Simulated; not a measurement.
# Collinear magnetic orders of GdAlNi4, part 2 of 2

Aim: find out whether GdAlNi4 carries moments, and which collinear order costs least.

Plane-wave spin-polarised DFT; first run at LDA with U = 4.8 eV on Gd f; each input names its own settings.

So far. Step 2 (Order 1, typed as ferro +++++): The run ends ferromagnetic, with moments up to 7.04 μB; some typed moments fell under 0.15 μB. Step 3 (Order 2, typed as ferri +−+++): The run ends ferromagnetic, with moments up to 7.04 μB; some typed moments fell under 0.15 μB.

## 4. Start 3: antiferro q=(0,0,1/2) +−+−+−+−−+

Level of this step: LDA with U = 4.8 eV on Gd f; plane-wave spin-polarised DFT, collinear, default PAW files, self-consistent single point.

Wavevectors q are in fractions of the reciprocal vectors of the first cell as typed.

This order needs a doubled cell of 12 atoms.

input.yaml reads:

```yaml
crystal:
  lattice:
    - [5.0001245144, 0.0, 0.0]
    - [-2.5000622572, 4.3302348515, 0.0]
    - [0.0, 0.0, 7.56203]
  atoms:
    - { symbol: Gd, position: [0.0, 0.0, 0.0], spin: 7.0 }
    - { symbol: Gd, position: [0.0, 0.0, 0.5], spin: -7.0 }
    - { symbol: Al, position: [0.66666667, 0.33333333, 0.0] }
    - { symbol: Al, position: [0.66666667, 0.33333333, 0.5] }
    - { symbol: Ni, position: [0.33333333, 0.66666667, 0.0], spin: 1.0 }
    - { symbol: Ni, position: [0.33333333, 0.66666667, 0.5], spin: -1.0 }
    - { symbol: Ni, position: [0.497995, 0.502005, 0.25], spin: 1.0 }
    - { symbol: Ni, position: [0.497995, 0.502005, 0.75], spin: -1.0 }
    - { symbol: Ni, position: [0.497995, 0.99599, 0.25], spin: 1.0 }
    - { symbol: Ni, position: [0.497995, 0.99599, 0.75], spin: -1.0 }
    - { symbol: Ni, position: [0.00401, 0.502005, 0.25], spin: -1.0 }
    - { symbol: Ni, position: [0.00401, 0.502005, 0.75], spin: 1.0 }
magnetization:
  spin_polarized: true
kpoints:
  mp_grid: { grid: [10, 10, 6] }
hamiltonian:
  xc: lda
  hubbard:
    sites: [{ species: Gd, l: f, u_eff: 4.8 }]
    projectors: ortho-atomic
scf:
  occupations: { method: fermi_dirac, width: 0.1 }
checkpoint:
  write: ground.run
  compress: false
  write_wavefunctions: false
  write_every: 100000
```

Launch:

```bash
dft run input.yaml --threads 4 --pin off --max-ram 8192MiB --backend cpu --events-out ev --progress --plain --runs-dir out
```

Numbers of over 12 decimals in the logs are rounded to 6 here.

Output:

```text
Engine: dft, aarch64-unknown-linux-gnu
Pseudopotentials: kind: paw
Pseudopotential: Gd, paw, valence charge 18, recommended cutoff 420 eV (normal), Gd.paw
Pseudopotential: Al, paw, valence charge 3, recommended cutoff 420 eV (normal), Al.paw
Pseudopotential: Ni, paw, valence charge 18, recommended cutoff 420 eV (normal), Ni.paw
Functional definition: SPW92
  exchange = slater_x
  correlation = pw_c
Crystal: 12 atoms, lattice volume = 163.731 Å³
Basis set: ecut = 420 eV, 3247 PW (Γ)
[...]
SCF iter  10: F=—  HF=-65471.801469 eV  |F-HF|=—  |Δ(HF+E_count)|=   1.97e-4  Δρ=7.15e-4 (↑7.11e-4 ↓7.15e-4)  dr2=2.09e-3  dr2_m=7.21e-5  M=-0.000 μB ∫|m|=14.480 μB  β_m=0.76  ethr=8.81e-6  ⟨swp⟩=1.1  Hψ=43022  notcnv=0
SCF iter  11: F=—  HF=-65471.801493 eV  |F-HF|=—  |Δ(HF+E_count)|=   2.40e-5  Δρ=3.10e-4 (↑2.56e-4 ↓3.10e-4)  dr2=4.69e-4  dr2_m=5.52e-6  M=0.000 μB ∫|m|=14.477 μB  β_m=0.83  ethr=1.12e-6  ⟨swp⟩=2.2  Hψ=68545  notcnv=0
Error: SIGTERM received: cancelled by the caller after 11 completed SCF iterations
```

Elapsed: 6.4 min, on 4 threads of Arm Neoverse V1, shared host; peak memory 5.7 GiB.

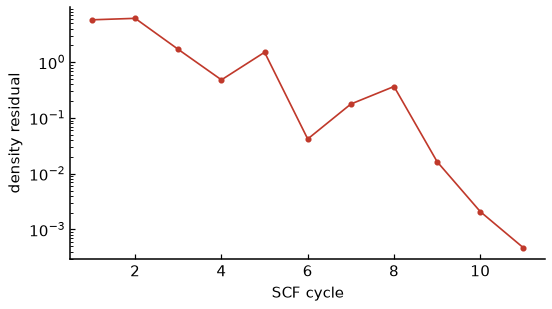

Residual by cycle in this run.

The run was cut off at its time limit.

After 11 cycles the residual stands at 4.7e-4.

The program's message: “Error: SIGTERM received: cancelled by the caller after 11 completed SCF iterations”

## 5. Order 4, typed as antiferro q=(0,1/2,0) +−+−+−+−−+

The cell is doubled to 12 atoms to hold this order.

input.yaml, the sections that differ from step 4:

```yaml
crystal:
  lattice:
    - [5.0001245144, 0.0, 0.0]
    - [-5.0001245144, 8.660469703, 0.0]
    - [0.0, 0.0, 3.781015]
  atoms:
    - { symbol: Gd, position: [0.0, 0.0, 0.0], spin: 7.0 }
    - { symbol: Gd, position: [0.0, 0.5, 0.0], spin: -7.0 }
    - { symbol: Al, position: [0.66666667, 0.166666665, 0.0] }
    - { symbol: Al, position: [0.66666667, 0.666666665, 0.0] }
    - { symbol: Ni, position: [0.33333333, 0.333333335, 0.0], spin: 1.0 }
    - { symbol: Ni, position: [0.33333333, 0.833333335, 0.0], spin: -1.0 }
    - { symbol: Ni, position: [0.497995, 0.2510025, 0.5], spin: 1.0 }
    - { symbol: Ni, position: [0.497995, 0.7510025, 0.5], spin: -1.0 }
    - { symbol: Ni, position: [0.497995, 0.497995, 0.5], spin: 1.0 }
    - { symbol: Ni, position: [0.497995, 0.997995, 0.5], spin: -1.0 }
    - { symbol: Ni, position: [0.00401, 0.2510025, 0.5], spin: -1.0 }
    - { symbol: Ni, position: [0.00401, 0.7510025, 0.5], spin: 1.0 }
kpoints:
  mp_grid: { grid: [10, 5, 12] }
# magnetization, hamiltonian, scf, checkpoint: as in step 4
```

Output:

```text
Engine: dft, aarch64-unknown-linux-gnu
Pseudopotentials: kind: paw
Pseudopotential: Gd, paw, valence charge 18, recommended cutoff 420 eV (normal), Gd.paw
Pseudopotential: Al, paw, valence charge 3, recommended cutoff 420 eV (normal), Al.paw
Pseudopotential: Ni, paw, valence charge 18, recommended cutoff 420 eV (normal), Ni.paw
Functional definition: SPW92
  exchange = slater_x
  correlation = pw_c
Crystal: 12 atoms, lattice volume = 163.731 Å³
Basis set: ecut = 420 eV, 3209 PW (Γ)
[...]
SCF iter   6: F=—  HF=-65471.791353 eV  |F-HF|=—  |Δ(HF+E_count)|=   5.68e-2  Δρ=4.54e-3 (↑4.54e-3 ↓4.54e-3)  dr2=3.93e-2  dr2_m=1.73e-2  M=-0.000 μB ∫|m|=14.729 μB  β_m=0.74  ethr=1.92e-4  ⟨swp⟩=2.9  Hψ=84758  notcnv=0
SCF iter   7: F=—  HF=-65471.836313 eV  |F-HF|=—  |Δ(HF+E_count)|=   4.50e-2  Δρ=9.72e-3 (↑9.72e-3 ↓9.72e-3)  dr2=4.82e-1  dr2_m=9.34e-4  M=-0.000 μB ∫|m|=14.610 μB  β_m=0.55  ethr=2.11e-5  ⟨swp⟩=2.1  Hψ=88187  notcnv=0  recentre
SCF iter   8: F=—  HF=-65471.810159 eV  |F-HF|=—  |Δ(HF+E_count)|=   2.62e-2  Δρ=4.52e-3 (↑4.52e-3 ↓4.52e-3)  dr2=1.03e-1  dr2_m=8.41e-4  M=0.000 μB ∫|m|=14.588 μB  β_m=0.46  ethr=2.11e-5  ⟨swp⟩=2.0  Hψ=97856  notcnv=0
```

Elapsed: 6.5 min, on 4 threads; peak memory 6 GiB.

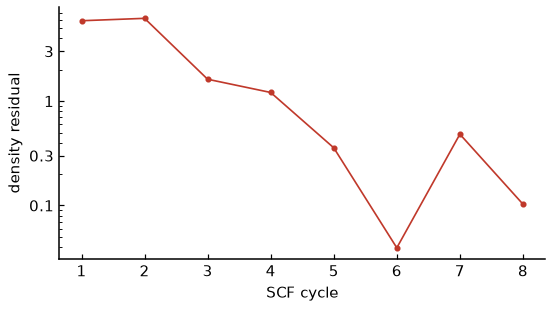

Residual by cycle in this run.

The run was cut off at its time limit.

After 8 cycles the residual stands at 0.10.

## 6. Ranking

Lowest of the starts tried; no proof of the ground state; magnetic atoms are those with over 0.25 μB in the lowest state with moments; «order kept» is no where a typed moment turned over or fell under 0.15 μB. Ranking, by row:

| typed order | final state | order kept | energy over the lowest (meV an atom) | energy (meV a magnetic atom) | largest moment (μB) | net moment (μB a cell) | atoms |
| --- | --- | --- | --- | --- | --- | --- | --- |
| ferri +-+++ | ferromagnetic | no | 0 | 0 | 7.037 | 7.061 | 6 |
| ferro +++++ | ferromagnetic | no | 0 | 0 | 7.037 | 7.061 | 6 |

## 7. Outcome

```json
{
 "lowest state found": "ferromagnetic (typed ferri +−+++)",
 "largest site moment in that state": "7.04 μB",
 "net moment a cell in that state": "7.06 μB"
}
```

In words: Of the runs that finished, the ferromagnetic state from the start «ferri +−+++» lies lowest, with moments up to 7.04 μB. Not in the ranking, since the run did not finish: «antiferro q=(0,0,1/2) +−+−+−+−−+» and «antiferro q=(0,1/2,0) +−+−+−+−−+».

What this leaves open: Only free energies at a smearing of 0.1 eV are compared; with states at the Fermi level the differences shift at zero width. Only 1 distinct end states were reached, which is no proof of the ground state: further patterns and wavevectors are not in the ranking. The cell is a computed entry of a database, at its computed volume; whether it is the phase that this substance takes at low temperature was not checked, so the results belong to this structure alone. The 4f shell is half filled, so it carries no orbital moment to first order.

[Logs and program files are shortened in this print: banners, set-up blocks, solver, clock and traceback lines can be left out without a mark of their own.]

[Logs are printed without paths, hosts, clocks, repeated set-up lines and the standing remarks that a program may print on its own settings, such as how far it seeks lower states.]

[Hosts, paths, dates, database ids (printed as entryN), source tags and the programs' standing remarks are cut or masked in the printed files.]

[Where a cell is said to come from a database of computed structures, the database is the Materials Project.]
